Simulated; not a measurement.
# The crystal structure of PbS

PbS (space group Cmcm, No. 63); a = 4.064 Å, b = 11.397 Å and c = 4.179 Å. The picture shows the structure after relaxing cell and atoms with LDA.

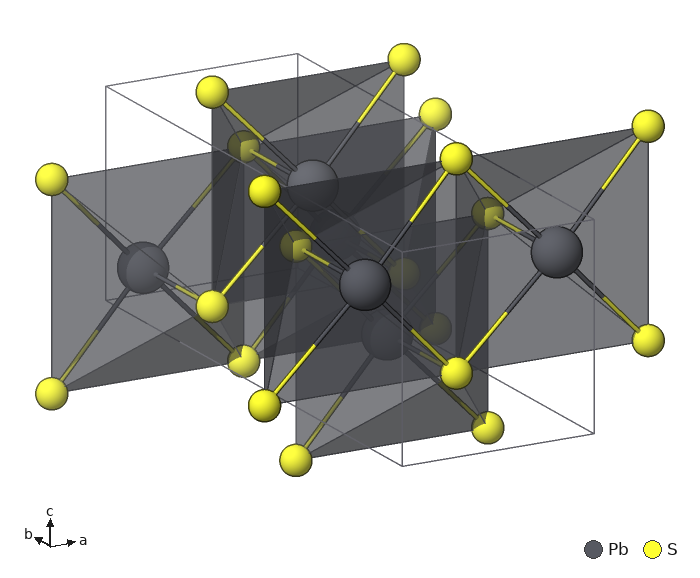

The Pb atoms sit inside the shaded polyhedra. The frame is the conventional cell. Atoms beyond the cell are drawn where they complete the neighbours of those inside.

Each Pb has five S neighbours, one at 2.66 Å and four at 2.92 Å, at the corners of a distorted square pyramid. The PbS₅ square pyramids share edges and corners with one another. Each S is bound to five Pb. The bonds drawn link the atoms into layers; none run from one layer to the next.

With 4 formula units in a cell of 193.6 Å³ the density is 8.21 g/cm³.

Run time: 3.2 min on 4 threads of Arm Neoverse N1, shared host (cell relaxation, LDA, spin-orbit, PbS, 4 atoms, k-mesh 6×6×6, cutoff 420 eV).
